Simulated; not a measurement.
# Hg4Pt: one candidate structure, part 2 of 3

Where does Hg4Pt go from the start given, structure reported for this formula (Im-3m, No. 229)?

DFT PBE, scalar-relativistic, plane waves, PAW.

## Step 3: A loose first relaxation

Input file input.yaml:

```yaml
crystal:
  lattice:
    - [-3.093, 3.093, 3.093]
    - [3.093, -3.093, 3.093]
    - [3.093, 3.093, -3.093]
  atoms:
    - { symbol: Hg, position: [0.5, 0.5, 0.5] }
    - { symbol: Hg, position: [0.5, 0.0, 0.0] }
    - { symbol: Hg, position: [0.0, 0.0, 0.5] }
    - { symbol: Hg, position: [0.0, 0.5, 0.0] }
    - { symbol: Pt, position: [0.0, 0.0, 0.0] }
basis:
  ecutwfc: 420
kpoints:
  mp_grid: { grid: [4, 4, 4] }
hamiltonian:
  xc: pbe
scf:
  occupations: { method: gaussian, width: 0.1 }
  lower_state_search: "off"
output:
  forces: true
  stress: true
  eigenvalues: true
relax:
  adjacent_minimum: "off"
  f_tol: 0.04
  max_steps: 70
  cell: { stress_tol: 0.4 }
```

On the command line:

```
dft run input.yaml --threads 1 --pin off --max-ram 2560MiB --backend cpu --events-out ev --progress --plain --runs-dir out
```

The log of the run:

```text
Warning: RAYON_NUM_THREADS=1 ignored (pool sized by the plan → 1); use --threads N
Engine: dft, aarch64-unknown-linux-gnu
Pseudopotentials: kind: paw
Pseudopotential: Hg, paw, valence charge 20, recommended cutoff 420 eV (normal), Hg.paw
Pseudopotential: Pt, paw, valence charge 18, recommended cutoff 420 eV (normal), Pt.paw
Functional definition: PBE
  parameter kappa = 0.804
  parameter beta = 0.06672455060314922
  exchange = pbe_x(kappa = kappa, mu = beta*pi^2/3)
  correlation = pbe_c(beta = beta)
Crystal: 5 atoms, lattice volume = 118.359 Å³
Basis set: ecut = 420 eV, 2315 PW (Γ), exchange–correlation on 72×72×72 points (8 copies of the dense FFT grid, shifted against one another)
Bands: 59, of which v1, the nominal top of the filled ones, is band 49 counted from 1 (48 counted from 0)
Symmetry: 48 space group operations
Space group: Im-3m (ITA 229), of the structure as read, at distance tolerance 4.9e-5 Å
k-points: 8 of 64
Non-local potential: Hg, projectors of the file, l = 0: 3, l = 1: 2, l = 2: 2, l = 3: 1
Non-local potential: Pt, projectors of the file, l = 0: 3, l = 1: 2, l = 2: 2, l = 3: 1
PAW form: soft (Blöchl's): semilocal exchange-correlation on the pseudo side does not see the compensation charge
PAW one-centre angular grid: Hg, 590 points (default); XC on 64 Gauss nodes
PAW one-centre angular grid: Pt, 590 points (default); XC on 64 Gauss nodes
Initial density: superposition of atomic densities (neutral atoms: chi_scale 0, normalization atom), corrected by the library's trained network
Initial wavefunctions: pseudopotential atomic-orbital guess
Functional: x = pbe(κ = 0.804, μ = 0.2195149727645171), c = pbe(β = 0.06672455060314922)
SCF iter   1: F=—  HF=-67777.105660 eV  |F-HF|=—  |Δ(HF+E_count)|=         —  Δρ=4.34e-3  dr2=2.75e-2  ethr=1.77e-3  ⟨swp⟩=6.1  Hψ=1589  notcnv=0  defer=7
preconditioner: auto → LDOS  [insulator: Δε(μ)=0.346 eV  Ē_g=11.143 eV  σ=0.100 eV  W_gap=0.55  n_scr=42 (ndim 8)  ℏωp=26.0 eV  f_vac=0.081  D(μ)=3.66/eV (n_scr^D=18)  ε∞_Penn≈6.4  β→1.0]
SCF iter   2: F=—  HF=-67777.116030 eV  |F-HF|=—  |Δ(HF+E_count)|=   1.04e-2  Δρ=6.14e-3  dr2=6.05e-2  ethr=2.81e-5  ⟨swp⟩=2.0  Hψ=941  notcnv=0  defer=16
SCF iter   3: F=—  HF=-67777.104938 eV  |F-HF|=—  |Δ(HF+E_count)|=   1.11e-2  Δρ=3.93e-4  dr2=1.93e-4  ethr=2.81e-5  ⟨swp⟩=2.0  Hψ=817  notcnv=0  defer=16
SCF iter   4: F=—  HF=-67777.104930 eV  |F-HF|=—  |Δ(HF+E_count)|=   7.92e-6  Δρ=1.62e-4  dr2=3.22e-5  ethr=1.97e-7  ⟨swp⟩=2.0  Hψ=867  notcnv=0  defer=11
SCF iter   5: F=—  HF=-67777.104968 eV  |F-HF|=—  |Δ(HF+E_count)|=   3.71e-5  Δρ=8.50e-5  dr2=7.88e-6  ethr=3.29e-8  ⟨swp⟩=2.0  Hψ=759  notcnv=0  defer=11
SCF iter   6: F=—  HF=-67777.104966 eV  |F-HF|=—  |Δ(HF+E_count)|=   1.03e-6  Δρ=1.46e-5  dr2=5.03e-7  ethr=8.04e-9  ⟨swp⟩=2.1  Hψ=688  notcnv=0  defer=11
SCF iter   7: F=-67777.104967 eV  HF=-67777.104967 eV  |F-HF|=2.76e-10  |Δ(HF+E_count)|=   9.71e-8  Δρ=3.30e-6  dr2=3.37e-8  ethr=1.02e-10  ⟨swp⟩=9.4  Hψ=1903  notcnv=0
SCF 1 converged in 7 iterations: F = -67777.104967 eV  dr2 = 3.37e-8
relax step   1: F+E_penalty+E_count = -67777.10496659 eV  Δ(F+E_penalty+E_count) = +0.000e0 eV  max|allowed force component| = 3.471e-29 eV/Å  Δτ_max = 0.0000 Å  P = +6.329 GPa  Ω = 118.359 Å³  (7 SCF iters, dr2 threshold 1.00e-7 eV, accepted)
Crystal: 5 atoms, lattice volume = 136.526 Å³
Basis set: ecut = 420 eV, 2659 PW (Γ), exchange–correlation on 72×72×72 points (8 copies of the dense FFT grid, shifted against one another)
Initial density: handed on by an earlier stage of this run
Initial wavefunctions: those handed on with the density
iter 1 solved again at ethr=3.38e-4 eV; its pass at ethr=3.10e-3 eV (dr2=3.32e-1 eV) is discarded
SCF iter   1: F=—  HF=-67777.225719 eV  |F-HF|=—  |Δ(HF+E_count)|=         —  Δρ=1.31e-2  dr2=3.36e-1  ethr=3.38e-4  ⟨swp⟩=1.5  Hψ=2280  notcnv=0
preconditioner: auto → LDOS  [metal: Δε(μ)=0.116 eV  Ē_g=10.280 eV  σ=0.100 eV  W_gap=0.48  n_scr=42 (ndim 8)  ℏωp=24.2 eV  f_vac=0.128  D(μ)=5.30/eV (n_scr^D=42)  β→1.0]
SCF iter   2: F=—  HF=-67777.197745 eV  |F-HF|=—  |Δ(HF+E_count)|=   2.80e-2  Δρ=7.77e-3  dr2=7.59e-2  ethr=3.38e-4  ⟨swp⟩=2.0  Hψ=781  notcnv=0
SCF iter   3: F=—  HF=-67777.181203 eV  |F-HF|=—  |Δ(HF+E_count)|=   1.65e-2  Δρ=3.23e-3  dr2=2.33e-2  ethr=7.75e-5  ⟨swp⟩=2.0  Hψ=894  notcnv=0  defer=6
SCF iter   4: F=—  HF=-67777.177731 eV  |F-HF|=—  |Δ(HF+E_count)|=   3.47e-3  Δρ=1.36e-3  dr2=5.21e-3  ethr=2.38e-5  ⟨swp⟩=1.5  Hψ=596  notcnv=0  defer=6
SCF iter   5: F=—  HF=-67777.177191 eV  |F-HF|=—  |Δ(HF+E_count)|=   5.40e-4  Δρ=2.61e-4  dr2=1.64e-4  ethr=5.31e-6  ⟨swp⟩=2.0  Hψ=483  notcnv=0  defer=6
SCF iter   6: F=—  HF=-67777.177146 eV  |F-HF|=—  |Δ(HF+E_count)|=   4.48e-5  Δρ=7.90e-5  dr2=1.13e-5  ethr=1.67e-7  ⟨swp⟩=2.4  Hψ=731  notcnv=0  defer=6
SCF iter   7: F=-67777.177153 eV  HF=-67777.177153 eV  |F-HF|=1.60e-7  |Δ(HF+E_count)|=   6.38e-6  Δρ=1.24e-5  dr2=2.10e-7  ethr=5.10e-10  ⟨swp⟩=7.1  Hψ=2094  notcnv=0
SCF 2 converged in 7 iterations: F = -67777.177153 eV  dr2 = 2.10e-7
relax step   2: F+E_penalty+E_count = -67777.17715302 eV  Δ(F+E_penalty+E_count) = -7.219e-2 eV  max|allowed force component| = 4.018e-29 eV/Å  Δτ_max = 0.0000 Å  P = -2.818 GPa  Ω = 136.526 Å³  energy of the carried Pulay correction = -5.855e-3 eV  (7 SCF iters, dr2 threshold 5.00e-7 eV, accepted)
Crystal: 5 atoms, lattice volume = 130.363 Å³
Basis set: ecut = 420 eV, 2491 PW (Γ), exchange–correlation on 72×72×72 points (8 copies of the dense FFT grid, shifted against one another)
iter 1 solved again at ethr=6.23e-5 eV; its pass at ethr=3.10e-3 eV (dr2=6.10e-2 eV) is discarded
SCF iter   1: F=—  HF=-67777.269480 eV  |F-HF|=—  |Δ(HF+E_count)|=         —  Δρ=5.73e-3  dr2=6.23e-2  ethr=6.23e-5  ⟨swp⟩=1.6  Hψ=2016  notcnv=0
preconditioner: auto → LDOS  [insulator: Δε(μ)=0.158 eV  Ē_g=10.509 eV  σ=0.100 eV  W_gap=0.58  n_scr=42 (ndim 8)  ℏωp=24.8 eV  f_vac=0.119  D(μ)=3.95/eV (n_scr^D=18)  ε∞_Penn≈6.6  β→1.0]
SCF iter   2: F=—  HF=-67777.276840 eV  |F-HF|=—  |Δ(HF+E_count)|=   7.36e-3  Δρ=8.35e-3  dr2=1.15e-1  ethr=6.23e-5  ⟨swp⟩=2.4  Hψ=825  notcnv=0
SCF iter   3: F=—  HF=-67777.259991 eV  |F-HF|=—  |Δ(HF+E_count)|=   1.68e-2  Δρ=2.13e-3  dr2=6.64e-3  ethr=6.23e-5  ⟨swp⟩=2.0  Hψ=596  notcnv=0
SCF iter   4: F=—  HF=-67777.259145 eV  |F-HF|=—  |Δ(HF+E_count)|=   8.46e-4  Δρ=2.93e-4  dr2=1.27e-4  ethr=6.78e-6  ⟨swp⟩=2.0  Hψ=507  notcnv=0
SCF iter   5: F=—  HF=-67777.259102 eV  |F-HF|=—  |Δ(HF+E_count)|=   4.31e-5  Δρ=1.31e-4  dr2=1.90e-5  ethr=1.29e-7  ⟨swp⟩=2.0  Hψ=671  notcnv=0
SCF iter   6: F=—  HF=-67777.259102 eV  |F-HF|=—  |Δ(HF+E_count)|=   4.35e-7  Δρ=3.21e-5  dr2=2.20e-6  ethr=1.94e-8  ⟨swp⟩=2.1  Hψ=700  notcnv=0
SCF iter   7: F=-67777.259103 eV  HF=-67777.259103 eV  |F-HF|=5.49e-9  |Δ(HF+E_count)|=   7.03e-7  Δρ=8.80e-6  dr2=1.64e-7  ethr=5.10e-10  ⟨swp⟩=8.1  Hψ=1927  notcnv=0
SCF 3 converged in 7 iterations: F = -67777.259103 eV  dr2 = 1.64e-7
relax step   3: F+E_penalty+E_count = -67777.25910319 eV  Δ(F+E_penalty+E_count) = -8.195e-2 eV  max|allowed force component| = 2.914e-29 eV/Å  Δτ_max = 0.0000 Å  P = -1.174 GPa  Ω = 130.363 Å³  energy of the carried Pulay correction = -3.964e-3 eV  (7 SCF iters, dr2 threshold 5.00e-7 eV, accepted)
Crystal: 5 atoms, lattice volume = 126.294 Å³
iter 1 solved again at ethr=9.45e-6 eV; its pass at ethr=3.10e-3 eV (dr2=9.26e-3 eV) is discarded
SCF iter   1: F=—  HF=-67777.269115 eV  |F-HF|=—  |Δ(HF+E_count)|=         —  Δρ=2.10e-3  dr2=7.43e-3  ethr=9.45e-6  ⟨swp⟩=1.5  Hψ=1953  notcnv=0
preconditioner: auto → LDOS  [insulator: Δε(μ)=0.242 eV  Ē_g=10.713 eV  σ=0.100 eV  W_gap=0.59  n_scr=42 (ndim 8)  ℏωp=25.2 eV  f_vac=0.108  D(μ)=3.77/eV (n_scr^D=18)  ε∞_Penn≈6.5  β→1.0]
SCF iter   2: F=—  HF=-67777.270160 eV  |F-HF|=—  |Δ(HF+E_count)|=   1.05e-3  Δρ=2.85e-3  dr2=1.27e-2  ethr=7.58e-6  ⟨swp⟩=2.2  Hψ=798  notcnv=0
SCF iter   3: F=—  HF=-67777.267703 eV  |F-HF|=—  |Δ(HF+E_count)|=   2.46e-3  Δρ=5.30e-4  dr2=3.38e-4  ethr=7.58e-6  ⟨swp⟩=2.0  Hψ=728  notcnv=0
SCF iter   4: F=—  HF=-67777.267639 eV  |F-HF|=—  |Δ(HF+E_count)|=   6.48e-5  Δρ=1.09e-4  dr2=1.75e-5  ethr=3.45e-7  ⟨swp⟩=2.0  Hψ=716  notcnv=0
SCF iter   5: F=—  HF=-67777.267636 eV  |F-HF|=—  |Δ(HF+E_count)|=   2.52e-6  Δρ=3.20e-5  dr2=8.81e-7  ethr=1.79e-8  ⟨swp⟩=2.1  Hψ=701  notcnv=0
SCF iter   6: F=-67777.267637 eV  HF=-67777.267637 eV  |F-HF|=4.56e-8  |Δ(HF+E_count)|=   1.00e-6  Δρ=7.09e-6  dr2=7.30e-8  ethr=5.10e-10  ⟨swp⟩=5.5  Hψ=1801  notcnv=0
SCF 4 converged in 6 iterations: F = -67777.267637 eV  dr2 = 7.30e-8
relax step   4: F+E_penalty+E_count = -67777.26763715 eV  Δ(F+E_penalty+E_count) = -8.534e-3 eV  max|allowed force component| = 5.175e-29 eV/Å  Δτ_max = 0.0000 Å  P = +0.740 GPa  Ω = 126.294 Å³  energy of the carried Pulay correction = -2.664e-3 eV  (6 SCF iters, dr2 threshold 5.00e-7 eV, accepted)
Crystal: 5 atoms, lattice volume = 127.678 Å³
iter 1 solved again at ethr=4.91e-7 eV; its pass at ethr=3.10e-3 eV (dr2=4.81e-4 eV) is discarded
SCF iter   1: F=—  HF=-67777.270435 eV  |F-HF|=—  |Δ(HF+E_count)|=         —  Δρ=5.95e-4  dr2=5.71e-4  ethr=4.91e-7  ⟨swp⟩=2.0  Hψ=2075  notcnv=0
preconditioner: auto → LDOS  [insulator: Δε(μ)=0.160 eV  Ē_g=10.665 eV  σ=0.100 eV  W_gap=0.57  n_scr=42 (ndim 8)  ℏωp=25.0 eV  f_vac=0.110  D(μ)=3.94/eV (n_scr^D=18)  ε∞_Penn≈6.5  β→1.0]
SCF iter   2: F=—  HF=-67777.270475 eV  |F-HF|=—  |Δ(HF+E_count)|=   3.99e-5  Δρ=7.02e-4  dr2=7.17e-4  ethr=4.91e-7  ⟨swp⟩=2.0  Hψ=731  notcnv=0
SCF iter   3: F=—  HF=-67777.270324 eV  |F-HF|=—  |Δ(HF+E_count)|=   1.51e-4  Δρ=6.38e-5  dr2=2.32e-6  ethr=4.91e-7  ⟨swp⟩=2.0  Hψ=728  notcnv=0
SCF iter   4: F=—  HF=-67777.270326 eV  |F-HF|=—  |Δ(HF+E_count)|=   2.29e-6  Δρ=2.33e-5  dr2=7.53e-7  ethr=5.10e-10  ⟨swp⟩=5.9  Hψ=1862  notcnv=0
SCF iter   5: F=-67777.270326 eV  HF=-67777.270326 eV  |F-HF|=4.71e-8  |Δ(HF+E_count)|=   8.03e-9  Δρ=8.28e-6  dr2=5.16e-8  ethr=5.10e-10  ⟨swp⟩=4.0  Hψ=1452  notcnv=0
SCF 5 converged in 5 iterations: F = -67777.270326 eV  dr2 = 5.16e-8
relax step   5: F+E_penalty+E_count = -67777.27032632 eV  Δ(F+E_penalty+E_count) = -2.689e-3 eV  max|allowed force component| = 4.418e-29 eV/Å  Δτ_max = 0.0000 Å  P = -0.001 GPa  Ω = 127.678 Å³  energy of the carried Pulay correction = -3.111e-3 eV  (5 SCF iters, dr2 threshold 5.00e-7 eV, accepted)
Basis set: ecut = 420 eV, 2491 PW (Γ), exchange–correlation on 80×80×80 points (8 copies of the dense FFT grid, shifted against one another)
Initial wavefunctions: pseudopotential atomic-orbital guess (no wavefunctions were taken with the density)
iter 1 solved again at ethr=4.23e-8 eV; its pass at ethr=3.10e-3 eV (dr2=4.15e-5 eV) is discarded
SCF iter   1: F=—  HF=-67777.270741 eV  |F-HF|=—  |Δ(HF+E_count)|=         —  Δρ=3.44e-4  dr2=9.83e-6  ethr=4.23e-8  ⟨swp⟩=3.0  Hψ=2801  notcnv=0
preconditioner: auto → LDOS  [insulator: Δε(μ)=0.167 eV  Ē_g=10.661 eV  σ=0.100 eV  W_gap=0.58  n_scr=42 (ndim 8)  ℏωp=25.0 eV  f_vac=0.111  D(μ)=3.91/eV (n_scr^D=18)  ε∞_Penn≈6.5  β→1.0]
SCF iter   2: F=—  HF=-67777.272855 eV  |F-HF|=—  |Δ(HF+E_count)|=   2.11e-3  Δρ=5.00e-5  dr2=2.07e-6  ethr=1.00e-8  ⟨swp⟩=2.0  Hψ=868  notcnv=0
SCF iter   3: F=—  HF=-67777.272842 eV  |F-HF|=—  |Δ(HF+E_count)|=   1.37e-5  Δρ=2.57e-5  dr2=7.84e-7  ethr=2.11e-9  ⟨swp⟩=2.0  Hψ=867  notcnv=0
SCF iter   4: F=—  HF=-67777.272842 eV  |F-HF|=—  |Δ(HF+E_count)|=   7.35e-7  Δρ=6.79e-6  dr2=6.44e-8  ethr=8.00e-10  ⟨swp⟩=2.0  Hψ=628  notcnv=0
SCF iter   5: F=-67777.272842 eV  HF=-67777.272842 eV  |F-HF|=6.84e-10  |Δ(HF+E_count)|=   8.32e-8  Δρ=1.08e-6  dr2=2.88e-9  ethr=3.27e-12  ⟨swp⟩=3.4  Hψ=1754  notcnv=0
SCF 6 converged in 5 iterations: F = -67777.272842 eV  dr2 = 2.88e-9
relax step   6: F+E_penalty+E_count = -67777.27284244 eV  Δ(F+E_penalty+E_count) = -2.516e-3 eV  max|allowed force component| = 4.460e-29 eV/Å  Δτ_max = 0.0000 Å  P = -0.021 GPa  Ω = 127.678 Å³  stress off target by 2.13e-2 GPa  SCF on the basis re-selected at this cell (its energy is not comparable with the rows above)  (5 SCF iters)
basis re-selected at this cell: Δ(F+E_penalty+E_count) = -2.516e-3 eV, ΔP = -0.020 GPa vs the last step (what re-selecting the basis moved, of the pressure what is left beyond the Pulay correction that the steps carried, after the strain that the cell walked since its last selection, with what the two solves' SCF thresholds leave and, on support functions, any second-order correction that the steps lacked; it is no measure of the basis error at this ecutwfc). The dense FFT grid was sized anew with the basis: this SCF ran on 40×40×40 points, the steps before it on 36×36×36, so part of this shift can come from that change (see relax.cell in the input reference). This SCF's stress stands 2.13e-2 GPa from its target on what of the cell is left free (relax.cell.stress_tol is 4.00e-1 GPa) and its largest allowed force component is 4.46e-29 eV/Å (relax.f_tol is 4.00e-2 eV/Å): within both
SCF converged after 5 iterations
Free energy (F): -67777.272842 eV
Harris-Foulkes:  -67777.272842 eV  (|F-HF|=6.84e-10)
Internal energy: -67777.253318 eV  (E = F + TS)
E sigma→0 (E₀):  -67777.263080 eV
Entropy (-TS):   -0.019524 eV (-3.905 meV/atom)
Fermi energy:    13.544366 eV
--- Per-component energies (eV) ---
  E_band       = -1996.433578
  E_kinetic    = 3051.588808
  E_local      = -13848.692557  (includes V_loc(G=0)·N_el)
  E_nonlocal   = 487.179062
  E_hartree    = 5859.479181
  E_xc         = -1143.731872
  E_vxc        = -1352.249961  (∫ρ·V_xc dr)
  E_paw        = -49230.714202  (= ΣΔE_a)
  E_vpaw       = -2053.227792  (= ΣTr[D̂ρ^β])
  E_aug_tail   = 0.003926  (compensation charges beyond the density's cutoff)
  E_ewald      = -12952.365664
  E_smearing   = -0.019524  (= −TS)
  E_closure    = -0.000000  (closes the sum)
  Σ components = -67777.272842   (vs F -67777.272842, Δ=0.00e0)
--- Forces (eV/Å), atoms counted from 1 ---
  atom   1  Hg     0.00000000    -0.00000000     0.00000000
  atom   2  Hg     0.00000000    -0.00000000    -0.00000000
  atom   3  Hg     0.00000000     0.00000000    -0.00000000
  atom   4  Hg     0.00000000    -0.00000000     0.00000000
  atom   5  Pt    -0.00000000     0.00000000     0.00000000
  max |Σ_I F_I| component: 1.31e-28 eV/Å
--- Stress (GPa, compression-positive) ---
       -0.021317       0.000000      -0.000000
       -0.000000      -0.021317      -0.000000
        0.000000      -0.000000      -0.021317
  P = ⅓ Tr σ = -0.0213 GPa (-0.213 kbar)
--- Band table (eV; the first three rows and the last of 8) ---
  k-point 0: bands = ["-101.6990", "-101.6981", "-101.6981", "-101.6981", "-85.2212", "-50.1573", "-50.1573", "-50.1573", "-50.1521", "-50.1521", "-50.1521", "-50.1335", "-50.1327", "-50.1327", "-50.1327", "-50.1279", "-50.1279", "-39.4451", "-39.4451", "-39.4451", "4.1300", "5.2272", "5.2272", "5.3399", "5.3399", "5.3399", "5.6630", "5.6630", "5.6875", "6.1722", "6.1722", "6.1722", "6.6076", "6.6076", "6.6076", "6.9375", "6.9375", "6.9375", "7.4400", "7.4400", "7.4400", "10.3056", "10.3056", "10.3056", "10.9928", "10.9928", "13.3321", "13.3321", "13.3321", "14.4696", "14.4696", "14.4696", "14.6208", "14.6208", "14.6208", "17.2658", "20.0016", "20.0016", "21.3338"]
  k-point 1: bands = ["-101.6989", "-101.6982", "-101.6981", "-101.6981", "-85.2212", "-50.1563", "-50.1560", "-50.1536", "-50.1501", "-50.1501", "-50.1485", "-50.1365", "-50.1358", "-50.1358", "-50.1322", "-50.1314", "-50.1291", "-39.4463", "-39.4457", "-39.4452", "4.5240", "5.3673", "5.4355", "5.4597", "5.5368", "5.6370", "5.8056", "5.8112", "6.0031", "6.1070", "6.1990", "6.3123", "6.4649", "6.5974", "6.6140", "6.7951", "6.8762", "6.8817", "7.0091", "7.2033", "7.2087", "9.4893", "9.8345", "10.1733", "10.6557", "10.7936", "10.9520", "11.7047", "13.5279", "13.8128", "14.3575", "15.1246", "16.3467", "16.8936", "16.9859", "18.8692", "19.8453", "19.8529", "20.9933"]
  k-point 2: bands = ["-101.6985", "-101.6985", "-101.6981", "-101.6981", "-85.2212", "-50.1556", "-50.1551", "-50.1449", "-50.1449", "-50.1448", "-50.1446", "-50.1417", "-50.1416", "-50.1400", "-50.1399", "-50.1308", "-50.1308", "-39.4475", "-39.4463", "-39.4452", "4.8879", "5.5877", "5.6264", "5.7818", "5.9986", "6.0063", "6.0716", "6.1285", "6.2373", "6.2459", "6.2532", "6.2687", "6.3400", "6.3735", "6.5620", "6.6797", "6.7624", "6.7980", "6.8330", "6.8485", "7.2597", "7.5493", "9.4979", "9.6127", "10.0885", "10.6550", "10.7195", "10.7695", "13.4907", "13.6952", "14.3945", "16.6870", "17.5003", "17.6203", "17.9763", "19.8209", "20.3426", "21.1215", "21.6735"]
  k-point 7: bands = ["-101.6985", "-101.6985", "-101.6985", "-101.6976", "-85.2212", "-50.1602", "-50.1538", "-50.1538", "-50.1529", "-50.1529", "-50.1529", "-50.1329", "-50.1329", "-50.1329", "-50.1295", "-50.1295", "-50.1295", "-39.4475", "-39.4475", "-39.4475", "5.5677", "5.5677", "5.5677", "5.5805", "5.5805", "5.5805", "5.8942", "5.8942", "5.8942", "6.4156", "6.4156", "6.4156", "6.5302", "6.5302", "6.5302", "6.8514", "7.0420", "7.0420", "7.4707", "7.4707", "8.6593", "9.5999", "9.5999", "9.6308", "9.6308", "9.6308", "9.6808", "9.6808", "9.6808", "12.9156", "12.9156", "15.6574", "18.1998", "18.1998", "18.1998", "20.7192", "22.2354", "22.2354", "22.2354"]
--- Relaxed structure (5 steps of the walk, 5 accepted, 1 SCFs on fresh bases) ---
  F+E_penalty+E_count = -67777.27284244 eV   max|allowed force component| = 4.460e-29 eV/Å   (the final SCF, on the basis selected at the relaxed cell)
  cell:  # Å, volume = 127.6781 Å³
    - [-3.1721381586572686, 3.1721381586572686, 3.1721381586572686]
    - [3.1721381586572686, -3.1721381586572686, 3.1721381586572686]
    - [3.1721381586572686, 3.1721381586572686, -3.1721381586572686]
  atoms:
    - { symbol: Hg, position: [0.5, 0.5, 0.5] }
    - { symbol: Hg, position: [0.5, 0.0, 0.0] }
    - { symbol: Hg, position: [0.0, 0.0, 0.5] }
    - { symbol: Hg, position: [0.0, 0.5, 0.0] }
    - { symbol: Pt, position: [-3.5674017587587425e-36, 5.8699974393246595e-36, 9.242813647590582e-36] }
```

Run time: 20 s. Hardware: 1 thread of Arm Neoverse V2, shared host; peak memory 0.4 GiB.

Step by step:

| step | energy from step 1 (eV/cell) | largest force component (eV/Å) | pressure (GPa) | volume (Å³) |
| --- | --- | --- | --- | --- |
| 1 | 0.0000 | 0.0000 | 6.33 | 118.36 |
| 2 | -0.0722 | 0.0000 | -2.82 | 136.53 |
| 3 | -0.1541 | 0.0000 | -1.17 | 130.36 |
| 4 | -0.1627 | 0.0000 | 0.74 | 126.29 |
| 5 | -0.1654 | 0.0000 | 0.00 | 127.68 |
| 6 | -0.1679 | 0.0000 | -0.02 | 127.68 |

Step 1 is the start. Step 6 repeats the geometry before it on a plane-wave basis chosen anew for that cell, so its energy need not be comparable with the rows above.

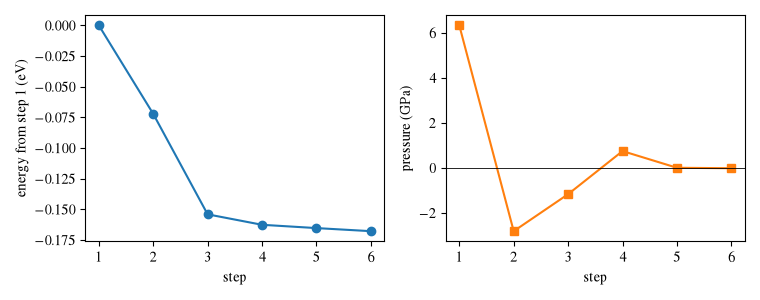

Energy and pressure along the relaxation.

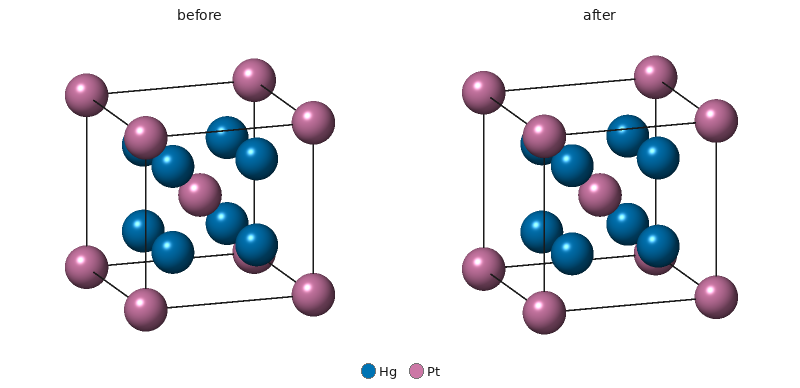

Before and after, at one scale. The change is too small to see at this scale.

Lengths and angles in the start's conventional setting:

|  | before | after | change |
| --- | --- | --- | --- |
| a (Å) | 6.186 | 6.344 | +2.6 % |
| b (Å) | 6.186 | 6.344 | +2.6 % |
| c (Å) | 6.186 | 6.344 | +2.6 % |
| volume (Å³/atom) | 23.67 | 25.54 | +7.9 % |
| shortest distance (Å) | 2.679 | 2.747 | +2.6 % |
| space group (0.01 Å) | Im-3m | Im-3m | same |

Forces and stress were held to the start's 48 operations: a distortion of lower symmetry was not tested.

[end of part 2 of 3]
